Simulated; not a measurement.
## Run report: Ge$_{3}$H, geometry relaxation (part 1 of 3)

Ge$_{3}$H (slab, 8 atoms in the cell), computed with DFT PBEsol, scalar-relativistic, plane waves, PAW, no spin polarisation.

The structure derives from an entry of the Crystallography Open Database. The input holds or restrains some coordinates. Forces given for the steps count only the free coordinates. It belongs to a series of runs on one base structure; here: H2 put at a bridge Ge-Ge site.

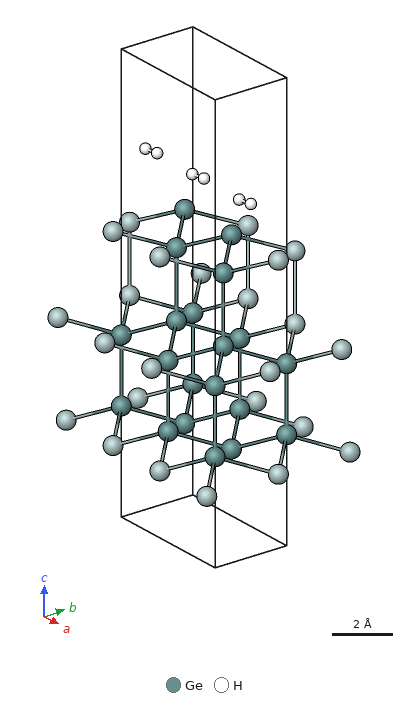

**Figure 1.** The input geometry (ball-and-stick view of the 2 × 1 repeat of the cell, with the vacuum cut short, seen slightly off an axis; neighbours outside the cell are drawn fainter). An atom can appear more than once, as a periodic image.

Input file:
```yaml
crystal:
  lattice:
    - [4.0133694125, 0.0, 0.0]
    - [-2.0066847062, 3.475679866, 0.0]
    - [0.0, 0.0, 26.3730304074]
  atoms:
    - { symbol: Ge, position: [0.3333333333, 0.6666666667, 0.3222989496] }
    - { symbol: Ge, position: [0.0, 0.0, 0.3533619556] }
    - { symbol: Ge, position: [0.0, 0.0, 0.4465509735] }
    - { symbol: Ge, position: [0.6666666667, 0.3333333333, 0.4775620895] }
    - { symbol: Ge, position: [0.6666666667, 0.3333333333, 0.5735282237] }
    - { symbol: Ge, position: [0.3333333333, 0.6666666667, 0.6028842597] }
    - { symbol: H, position: [0.0, 0.5, 0.6703774515] }
    - { symbol: H, position: [-0.2006709283, 0.4683725972, 0.6703774515] }
basis:
  ecutwfc: 420
kpoints:
  mp_grid: { grid: [9, 9, 1] }
hamiltonian:
  xc: pbesol
scf:
  occupations: { method: gaussian, width: 0.1 }
output:
  forces: true
  eigenvalues: true
  write_density: true
  write_potential: true
  elf: true
  volumetric_format: npy
relax:
  adjacent_minimum: "off"
  f_tol: 0.03
  max_steps: 70
  constraints: [{ sites: [0, 1, 2] }]
efield:
  axis: 3
  dipole_correction: true
  ramp_width: 0.04
```

Run on 4 threads of AMD EPYC 7571, 32 GiB of memory available, shared host.

Launched with:
```bash
dft run input.yaml --threads 4 --pin off --max-ram 10240MiB --backend cpu --events-out ev --progress --plain --runs-dir out
```

The program's output:
```
Engine: dft, x86_64-unknown-linux-gnu
Pseudopotentials: kind: paw
Pseudopotential: Ge, paw, valence charge 14, recommended cutoff 420 eV (normal), Ge.paw
Pseudopotential: H, paw, valence charge 1, recommended cutoff 420 eV (normal), H.paw
Functional definition: PBEsol
  exchange = pbesol_x
  correlation = pbesol_c
Crystal: 8 atoms, lattice volume = 367.882 Å³
Basis set: ecut = 420 eV, 7265 PW (Γ), exchange–correlation on 54×54×360 points (8 copies of the dense FFT grid, shifted against one another)
Bands: 52, of which v1, the nominal top of the filled ones, is band 43 counted from 1 (42 counted from 0)
Symmetry: 1 space group operations
Space group: P1 (ITA 1), of the structure as read, at distance tolerance 7.2e-5 Å
k-points: 41 of 81 (time reversal used)
Non-local potential: Ge, projectors of the file, l = 0: 2, l = 1: 2, l = 2: 3, l = 3: 1
Non-local potential: H, projectors of the file, l = 0: 2, l = 1: 1
PAW form: soft (Blöchl's): semilocal exchange-correlation on the pseudo side does not see the compensation charge
PAW frozen core: Ge, regenerated for the run's functional, and the local potential with it (the file was generated under x = pbe(κ = 0.804, μ = 0.2195149727645171), c = pbe(β = 0.06672455060314922))
PAW one-centre angular grid: Ge, 590 points (default); XC on 64 Gauss nodes
PAW one-centre angular grid: H, 110 points (default); XC on 64 Gauss nodes
Initial density: superposition of atomic densities (neutral atoms: chi_scale 0, normalization atom), corrected by the library's trained network
Initial wavefunctions: pseudopotential atomic-orbital guess
Functional: x = pbesol(κ = 0.804, μ = 0.12345679012345678), c = pbesol(β = 0.046)
SCF iter   1: F=—  HF=-25549.956913 eV  |F-HF|=—  |Δ(HF+E_count)|=         —  Δρ=7.21e-3  dr2=4.00e0  ethr=1.77e-3  p=0.069 e·Å  D=3.38e-2 V/Å  ΔV_dip=-0.89 eV  dr2_dipole=1.99e0  V_vac-E_F(+/−)=4.01/4.90 eV  ⟨swp⟩=6.8  Hψ=8125  notcnv=0  defer=10
efield: sawtooth ramp at fractional position 0.9763 (placed from the atoms, in the widest stretch of the axis that holds none; the zero of the levels goes with the place), width 0.0400; the density the first Hamiltonian is built on has a dipole p = 0.069 e·Å; the dipole correction subtracts the counter field D = 3.38e-2 V/Å, which shifts the + side's vacuum level by -0.89 eV against the − side's; the planar-averaged density in the ramp window peaks in size at 2.5e-5 e/Å³
preconditioner: auto → LDOS  [metal: Δε(μ)=0.020 eV  Ē_g=21.762 eV  σ=0.100 eV  W_gap=0.11  n_scr=70 (ndim 8)  ℏωp=18.0 eV  f_vac=0.568  D(μ)=4.40/eV (n_scr^D=12)  β→1.0]
SCF iter   2: F=—  HF=-25549.843333 eV  |F-HF|=—  |Δ(HF+E_count)|=   1.14e-1  Δρ=1.85e-3  dr2=2.93e-2  ethr=1.77e-3  p=0.016 e·Å  D=7.92e-3 V/Å  ΔV_dip=-0.21 eV  dr2_dipole=1.88e-3  V_vac-E_F(+/−)=4.52/4.73 eV  ⟨swp⟩=2.0  Hψ=2644  notcnv=0  defer=140
SCF iter   3: F=—  HF=-25549.839422 eV  |F-HF|=—  |Δ(HF+E_count)|=   3.91e-3  Δρ=1.12e-3  dr2=1.13e-2  ethr=3.40e-5  p=0.023 e·Å  D=1.14e-2 V/Å  ΔV_dip=-0.30 eV  dr2_dipole=9.50e-4  V_vac-E_F(+/−)=4.44/4.74 eV  ⟨swp⟩=2.0  Hψ=3983  notcnv=0  defer=140
SCF iter   4: F=—  HF=-25549.837025 eV  |F-HF|=—  |Δ(HF+E_count)|=   2.40e-3  Δρ=4.18e-4  dr2=3.53e-3  ethr=1.31e-5  p=0.024 e·Å  D=1.18e-2 V/Å  ΔV_dip=-0.31 eV  dr2_dipole=3.19e-4  V_vac-E_F(+/−)=4.42/4.73 eV  ⟨swp⟩=2.0  Hψ=3819  notcnv=0  defer=140
SCF iter   5: F=—  HF=-25549.836812 eV  |F-HF|=—  |Δ(HF+E_count)|=   2.13e-4  Δρ=2.69e-4  dr2=7.51e-4  ethr=4.10e-6  p=0.026 e·Å  D=1.27e-2 V/Å  ΔV_dip=-0.33 eV  dr2_dipole=5.40e-6  V_vac-E_F(+/−)=4.39/4.72 eV  ⟨swp⟩=2.4  Hψ=3662  notcnv=0  defer=140
SCF iter   6: F=—  HF=-25549.836580 eV  |F-HF|=—  |Δ(HF+E_count)|=   2.32e-4  Δρ=7.79e-5  dr2=1.34e-4  ethr=8.73e-7  p=0.027 e·Å  D=1.34e-2 V/Å  ΔV_dip=-0.35 eV  dr2_dipole=1.09e-5  V_vac-E_F(+/−)=4.37/4.72 eV  ⟨swp⟩=2.0  Hψ=3786  notcnv=0  defer=140
SCF iter   7: F=-25549.836562 eV  HF=-25549.836571 eV  |F-HF|=8.77e-6  |Δ(HF+E_count)|=   8.64e-6  Δρ=2.44e-5  dr2=1.18e-5  ethr=2.62e-8  p=0.028 e·Å  D=1.36e-2 V/Å  ΔV_dip=-0.36 eV  dr2_dipole=2.27e-7  V_vac-E_F(+/−)=4.36/4.72 eV  ⟨swp⟩=18.2  Hψ=18088  notcnv=0
SCF 1 converged in 7 iterations: F = -25549.836562 eV  dr2 = 1.18e-5
  greatest PAW one-centre occupation: 0.998 electrons in one spin orbital (limit 2), on the Ge atom at site 5 (counted from 0), in its partial waves of l = 2
relax step   1: F+E_penalty+E_count = -25549.83656230 eV  Δ(F+E_penalty+E_count) = +0.000e0 eV  max|allowed force component| = 1.158e0 eV/Å  Δτ_max = 0.0000 Å  (7 SCF iters, dr2 threshold 2.25e-5 eV, accepted)
Initial density: handed on by an earlier stage of this run
Initial wavefunctions: those handed on with the density
iter 1 solved again at ethr=2.05e-4 eV; its pass at ethr=3.10e-3 eV (dr2=1.76e-1 eV) is discarded
SCF iter   1: F=—  HF=-25550.083880 eV  |F-HF|=—  |Δ(HF+E_count)|=         —  Δρ=8.39e-3  dr2=1.78e-1  ethr=2.05e-4  p=0.028 e·Å  D=1.36e-2 V/Å  ΔV_dip=-0.36 eV  dr2_dipole=2.54e-2  V_vac-E_F(+/−)=4.37/4.73 eV  ⟨swp⟩=1.0  Hψ=7151  notcnv=0  defer=94
efield: sawtooth ramp at fractional position 0.9763 (handed on by an earlier solve), width 0.0400; the density the first Hamiltonian is built on has a dipole p = 0.028 e·Å; the dipole correction subtracts the counter field D = 1.36e-2 V/Å, which shifts the + side's vacuum level by -0.36 eV against the − side's; the planar-averaged density in the ramp window peaks in size at 1.5e-5 e/Å³
preconditioner: auto → LDOS  [metal: Δε(μ)=0.008 eV  Ē_g=21.828 eV  σ=0.100 eV  W_gap=0.04  n_scr=70 (ndim 8)  ℏωp=18.0 eV  f_vac=0.567  D(μ)=6.09/eV (n_scr^D=14)  β→1.0]
SCF iter   2: F=—  HF=-25550.054317 eV  |F-HF|=—  |Δ(HF+E_count)|=   2.96e-2  Δρ=1.45e-3  dr2=4.19e-2  ethr=2.05e-4  p=0.019 e·Å  D=9.58e-3 V/Å  ΔV_dip=-0.25 eV  dr2_dipole=1.88e-2  V_vac-E_F(+/−)=4.48/4.74 eV  ⟨swp⟩=2.0  Hψ=2622  notcnv=0  defer=94
SCF iter   3: F=—  HF=-25550.053024 eV  |F-HF|=—  |Δ(HF+E_count)|=   1.29e-3  Δρ=6.45e-4  dr2=4.45e-3  ethr=4.87e-5  p=0.019 e·Å  D=9.33e-3 V/Å  ΔV_dip=-0.25 eV  dr2_dipole=1.59e-3  V_vac-E_F(+/−)=4.48/4.73 eV  ⟨swp⟩=2.0  Hψ=2462  notcnv=0  defer=101
SCF iter   4: F=—  HF=-25550.052702 eV  |F-HF|=—  |Δ(HF+E_count)|=   3.22e-4  Δρ=4.82e-4  dr2=1.69e-3  ethr=5.17e-6  p=0.017 e·Å  D=8.14e-3 V/Å  ΔV_dip=-0.21 eV  dr2_dipole=1.50e-5  V_vac-E_F(+/−)=4.51/4.73 eV  ⟨swp⟩=2.0  Hψ=3564  notcnv=0  defer=113
SCF iter   5: F=—  HF=-25550.052134 eV  |F-HF|=—  |Δ(HF+E_count)|=   5.68e-4  Δρ=1.98e-4  dr2=4.34e-4  ethr=1.97e-6  p=0.015 e·Å  D=7.62e-3 V/Å  ΔV_dip=-0.20 eV  dr2_dipole=4.76e-6  V_vac-E_F(+/−)=4.53/4.73 eV  ⟨swp⟩=2.0  Hψ=3564  notcnv=0  defer=138
SCF iter   6: F=—  HF=-25550.052092 eV  |F-HF|=—  |Δ(HF+E_count)|=   4.23e-5  Δρ=1.31e-4  dr2=2.66e-4  ethr=5.04e-7  p=0.014 e·Å  D=7.00e-3 V/Å  ΔV_dip=-0.18 eV  dr2_dipole=4.88e-5  V_vac-E_F(+/−)=4.54/4.73 eV  ⟨swp⟩=2.0  Hψ=2954  notcnv=0  defer=141
SCF iter   7: F=-25550.052034 eV  HF=-25550.052038 eV  |F-HF|=3.59e-6  |Δ(HF+E_count)|=   5.42e-5  Δρ=2.56e-5  dr2=5.68e-6  ethr=9.74e-8  p=0.013 e·Å  D=6.40e-3 V/Å  ΔV_dip=-0.17 eV  dr2_dipole=7.29e-7  V_vac-E_F(+/−)=4.56/4.73 eV  ⟨swp⟩=16.8  Hψ=19133  notcnv=0
SCF 2 converged in 7 iterations: F = -25550.052034 eV  dr2 = 5.68e-6
relax step   2: F+E_penalty+E_count = -25550.05203417 eV  Δ(F+E_penalty+E_count) = -2.155e-1 eV  max|allowed force component| = 2.929e-1 eV/Å  Δτ_max = 0.1948 Å  (7 SCF iters, dr2 threshold 8.38e-5 eV, accepted)
[... from here on the SCF iterations and repeated set-up lines of each step are left out, up to the last step ...]
SCF 3 converged in 8 iterations: F = -25550.125688 eV  dr2 = 8.67e-8
relax step   3: F+E_penalty+E_count = -25550.12568847 eV  Δ(F+E_penalty+E_count) = -7.365e-2 eV  max|allowed force component| = 3.596e-1 eV/Å  Δτ_max = 0.1949 Å  (8 SCF iters, dr2 threshold 5.36e-6 eV, accepted)
SCF 4 converged in 8 iterations: F = -25550.173949 eV  dr2 = 3.38e-8
relax step   4: F+E_penalty+E_count = -25550.17394937 eV  Δ(F+E_penalty+E_count) = -4.826e-2 eV  max|allowed force component| = 1.474e-1 eV/Å  Δτ_max = 0.2000 Å  (8 SCF iters, dr2 threshold 8.28e-6 eV, accepted)
SCF 5 converged in 8 iterations: F = -25550.205289 eV  dr2 = 6.75e-9
relax step   5: F+E_penalty+E_count = -25550.20528878 eV  Δ(F+E_penalty+E_count) = -3.134e-2 eV  max|allowed force component| = 6.156e-2 eV/Å  Δτ_max = 0.1943 Å  (8 SCF iters, dr2 threshold 3.65e-6 eV, accepted)
SCF 6 converged in 10 iterations: F = -25550.222096 eV  dr2 = 2.02e-10
relax step   6: F+E_penalty+E_count = -25550.22209635 eV  Δ(F+E_penalty+E_count) = -1.681e-2 eV  max|allowed force component| = 7.794e-2 eV/Å  Δτ_max = 0.2000 Å  (10 SCF iters, accepted)
SCF 7 converged in 8 iterations: F = -25550.231185 eV  dr2 = 1.87e-8
relax step   7: F+E_penalty+E_count = -25550.23118534 eV  Δ(F+E_penalty+E_count) = -9.089e-3 eV  max|allowed force component| = 6.142e-2 eV/Å  Δτ_max = 0.2000 Å  (8 SCF iters, dr2 threshold 1.06e-6 eV, accepted)
SCF 8 converged in 7 iterations: F = -25550.236410 eV  dr2 = 1.17e-7
relax step   8: F+E_penalty+E_count = -25550.23640972 eV  Δ(F+E_penalty+E_count) = -5.224e-3 eV  max|allowed force component| = 8.689e-2 eV/Å  Δτ_max = 0.1949 Å  (7 SCF iters, dr2 threshold 2.34e-6 eV, accepted)
SCF 9 converged in 7 iterations: F = -25550.238777 eV  dr2 = 9.13e-8
relax step   9: F+E_penalty+E_count = -25550.23877658 eV  Δ(F+E_penalty+E_count) = -2.367e-3 eV  max|allowed force component| = 2.577e-1 eV/Å  Δτ_max = 0.1948 Å  (7 SCF iters, dr2 threshold 4.69e-6 eV, accepted)
SCF 10 converged in 4 iterations: F = -25550.240879 eV  dr2 = 9.94e-6
relax step  10: F+E_penalty+E_count = -25550.24087935 eV  Δ(F+E_penalty+E_count) = -2.103e-3 eV  max|allowed force component| = 1.849e-1 eV/Å  Δτ_max = 0.1041 Å  (4 SCF iters, dr2 threshold 6.64e-5 eV, accepted)
SCF 11 converged in 4 iterations: F = -25550.242206 eV  dr2 = 1.12e-5
relax step  11: F+E_penalty+E_count = -25550.24220576 eV  Δ(F+E_penalty+E_count) = -1.326e-3 eV  max|allowed force component| = 8.053e-2 eV/Å  Δτ_max = 0.0665 Å  (4 SCF iters, dr2 threshold 1.76e-5 eV, accepted)
SCF 12 converged in 6 iterations: F = -25550.243090 eV  dr2 = 1.65e-7
relax step  12: F+E_penalty+E_count = -25550.24308976 eV  Δ(F+E_penalty+E_count) = -8.840e-4 eV  max|allowed force component| = 4.147e-2 eV/Å  Δτ_max = 0.0573 Å  (6 SCF iters, dr2 threshold 1.23e-6 eV, accepted)
SCF 13 converged in 7 iterations: F = -25550.243614 eV  dr2 = 5.18e-9
relax step  13: F+E_penalty+E_count = -25550.24361420 eV  Δ(F+E_penalty+E_count) = -5.244e-4 eV  max|allowed force component| = 1.249e-1 eV/Å  Δτ_max = 0.1372 Å  (7 SCF iters, accepted)
SCF 14 converged in 4 iterations: F = -25550.244105 eV  dr2 = 3.55e-7
relax step  14: F+E_penalty+E_count = -25550.24410451 eV  Δ(F+E_penalty+E_count) = -4.903e-4 eV  max|allowed force component| = 6.148e-2 eV/Å  Δτ_max = 0.0228 Å  (4 SCF iters, dr2 threshold 4.14e-6 eV, accepted)
SCF 15 converged in 5 iterations: F = -25550.244557 eV  dr2 = 2.00e-7
relax step  15: F+E_penalty+E_count = -25550.24455702 eV  Δ(F+E_penalty+E_count) = -4.525e-4 eV  max|allowed force component| = 3.758e-3 eV/Å  Δτ_max = 0.0645 Å  (5 SCF iters, dr2 threshold 9.16e-7 eV, accepted)
SCF 16 converged in 3 iterations: F = -25550.244557 eV  dr2 = 4.35e-9
relax step  16: F+E_penalty+E_count = -25550.24455724 eV  Δ(F+E_penalty+E_count) = -2.172e-7 eV  max|allowed force component| = 3.778e-3 eV/Å  Δτ_max = 0.0000 Å  (3 SCF iters, accepted)
SCF 17 converged in 9 iterations: F = -25550.245448 eV  dr2 = 1.52e-10
relax step  17: F+E_penalty+E_count = -25550.24544757 eV  Δ(F+E_penalty+E_count) = -8.903e-4 eV  max|allowed force component| = 1.405e-2 eV/Å  Δτ_max = 0.1972 Å  (9 SCF iters, accepted)
SCF 18 converged in 8 iterations: F = -25550.246097 eV  dr2 = 1.21e-9
relax step  18: F+E_penalty+E_count = -25550.24609661 eV  Δ(F+E_penalty+E_count) = -6.490e-4 eV  max|allowed force component| = 7.562e-2 eV/Å  Δτ_max = 0.1944 Å  (8 SCF iters, accepted)
SCF 19 converged in 7 iterations: F = -25550.246557 eV  dr2 = 2.87e-8
relax step  19: F+E_penalty+E_count = -25550.24655677 eV  Δ(F+E_penalty+E_count) = -4.602e-4 eV  max|allowed force component| = 1.038e-1 eV/Å  Δτ_max = 0.1950 Å  (7 SCF iters, dr2 threshold 5.72e-6 eV, accepted)
SCF 20 converged in 4 iterations: F = -25550.247025 eV  dr2 = 5.10e-7
relax step  20: F+E_penalty+E_count = -25550.24702487 eV  Δ(F+E_penalty+E_count) = -4.681e-4 eV  max|allowed force component| = 9.031e-2 eV/Å  Δτ_max = 0.1038 Å  (4 SCF iters, dr2 threshold 1.08e-5 eV, accepted)
SCF 21 converged in 5 iterations: F = -25550.247778 eV  dr2 = 1.18e-6
relax step  21: F+E_penalty+E_count = -25550.24777766 eV  Δ(F+E_penalty+E_count) = -7.528e-4 eV  max|allowed force component| = 5.706e-2 eV/Å  Δτ_max = 0.1740 Å  (5 SCF iters, dr2 threshold 6.18e-6 eV, accepted)
SCF 22 converged in 5 iterations: F = -25550.248063 eV  dr2 = 7.14e-7
relax step  22: F+E_penalty+E_count = -25550.24806271 eV  Δ(F+E_penalty+E_count) = -2.851e-4 eV  max|allowed force component| = 3.169e-2 eV/Å  Δτ_max = 0.1077 Å  (5 SCF iters, dr2 threshold 1.30e-6 eV, accepted)
SCF 23 converged in 5 iterations: F = -25550.248149 eV  dr2 = 5.17e-8
relax step  23: F+E_penalty+E_count = -25550.24814858 eV  Δ(F+E_penalty+E_count) = -8.586e-5 eV  max|allowed force component| = 9.593e-3 eV/Å  Δτ_max = 0.0310 Å  (5 SCF iters, accepted)
SCF iter   1: F=—  HF=-25550.251981 eV  |F-HF|=—  |Δ(HF+E_count)|=         —  Δρ=2.84e-3  dr2=1.51e-2  ethr=1.54e-4  p=0.009 e·Å  D=4.65e-3 V/Å  ΔV_dip=-0.12 eV  dr2_dipole=3.33e-5  V_vac-E_F(+/−)=4.64/4.77 eV  ⟨swp⟩=3.0  Hψ=3421  notcnv=0  defer=148
efield: sawtooth ramp at fractional position 0.9763 (handed on by an earlier solve), width 0.0400; the density the first Hamiltonian is built on has a dipole p = 0.009 e·Å; the dipole correction subtracts the counter field D = 4.65e-3 V/Å, which shifts the + side's vacuum level by -0.12 eV against the − side's; the planar-averaged density in the ramp window peaks in size at 1.4e-5 e/Å³
preconditioner: auto → LDOS  [metal: Δε(μ)=0.027 eV  Ē_g=21.822 eV  σ=0.100 eV  W_gap=0.15  n_scr=70 (ndim 8)  ℏωp=18.0 eV  f_vac=0.550  D(μ)=4.08/eV (n_scr^D=10)  β→1.0]
SCF iter   2: F=—  HF=-25550.248546 eV  |F-HF|=—  |Δ(HF+E_count)|=   3.44e-3  Δρ=4.77e-4  dr2=7.78e-4  ethr=1.76e-5  p=0.012 e·Å  D=5.78e-3 V/Å  ΔV_dip=-0.15 eV  dr2_dipole=9.46e-6  V_vac-E_F(+/−)=4.61/4.76 eV  ⟨swp⟩=2.9  Hψ=2567  notcnv=0  defer=148
SCF iter   3: F=—  HF=-25550.248299 eV  |F-HF|=—  |Δ(HF+E_count)|=   2.47e-4  Δρ=4.99e-5  dr2=1.44e-5  ethr=9.04e-7  p=0.010 e·Å  D=5.07e-3 V/Å  ΔV_dip=-0.13 eV  dr2_dipole=1.31e-6  V_vac-E_F(+/−)=4.63/4.76 eV  ⟨swp⟩=2.1  Hψ=2316  notcnv=0  defer=148
SCF iter   4: F=—  HF=-25550.248228 eV  |F-HF|=—  |Δ(HF+E_count)|=   7.06e-5  Δρ=1.10e-5  dr2=5.22e-7  ethr=1.68e-8  p=0.010 e·Å  D=4.80e-3 V/Å  ΔV_dip=-0.13 eV  dr2_dipole=1.93e-8  V_vac-E_F(+/−)=4.64/4.76 eV  ⟨swp⟩=2.0  Hψ=2384  notcnv=0  defer=148
SCF iter   5: F=-25550.248228 eV  HF=-25550.248228 eV  |F-HF|=4.32e-8  |Δ(HF+E_count)|=   9.53e-8  Δρ=2.19e-6  dr2=6.25e-8  ethr=1.16e-10  p=0.010 e·Å  D=4.80e-3 V/Å  ΔV_dip=-0.13 eV  dr2_dipole=1.43e-8  V_vac-E_F(+/−)=4.64/4.77 eV  ⟨swp⟩=18.3  Hψ=15543  notcnv=0
SCF 24 converged in 5 iterations: F = -25550.248228 eV  dr2 = 6.25e-8
relax step  24: F+E_penalty+E_count = -25550.24822844 eV  Δ(F+E_penalty+E_count) = -7.986e-5 eV  max|allowed force component| = 6.334e-3 eV/Å  Δτ_max = 0.0705 Å  (5 SCF iters, accepted)
```

The PBEsol relaxation behind this (8 atoms in its input) took 23 min of wall time on 4 threads of AMD EPYC 7571. The machine was shared, so the time is rough. The program was a development build.
